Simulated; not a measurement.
# Valence band of 1T-TaS₂ bilayer at several photon energies

1T-TaS₂ bilayer, with a = 3.350 Å in the plane. A PBE calculation by the program (a plane-wave cutoff of 420 eV and 12 × 12 × 1 k-points). Each shell's density of states is weighted with its atomic cross section and broadened (Gaussian of 0.3 eV, Lorentzian of 0.2 eV growing by 0.03 eV per eV of depth). Atoms further below the surface count less.

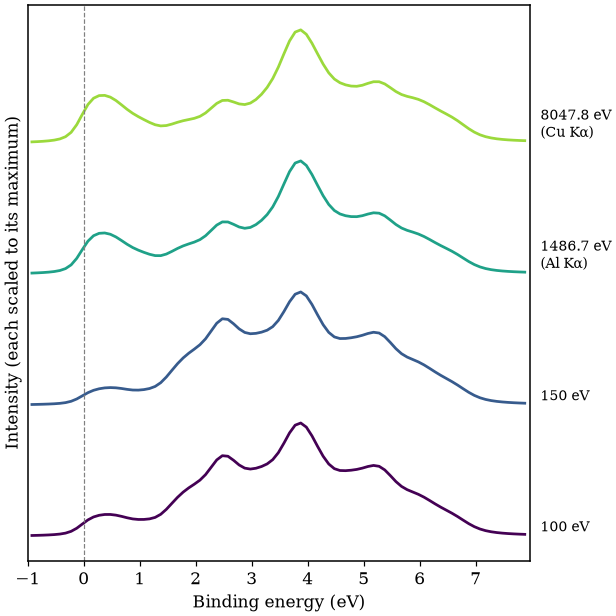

Shares of the plotted intensity:

| photon energy | S 3p (%) | Ta 5d (%) | S 3s (%) |
| --- | --- | --- | --- |
| 100 eV | 82 | 14 | 4 |
| 150 eV | 91 | 5 | 4 |
| 1486.7 eV (Al Kα) | 32 | 60 | 6 |
| 8047.8 eV (Cu Kα) | 10 | 75 | 9 |

The strongest peak in the plot stays near 3.9 eV at every photon energy. Ta 5d gives 14 % of the plotted intensity at 100 eV and 75 % at 8047.8 eV. Another strong line lies outside the plot: S 3s at 13.1 eV.

The levels are Kohn–Sham ones, so measured peaks can lie elsewhere, and satellites and background are missing. Spin–orbit coupling is left out; with Ta it would split and shift some states. The real material distorts into a charge-density wave below some temperature, which this small cell can't hold.

Measured cost: 4.2 s on 4 threads of AMD EPYC 9R14 (Zen 4), shared host (SCF, states at listed k-points, fields at the nuclei and DOS, PBE, TaS2, 6 atoms, k-mesh 12×12×1, cutoff 420 eV).
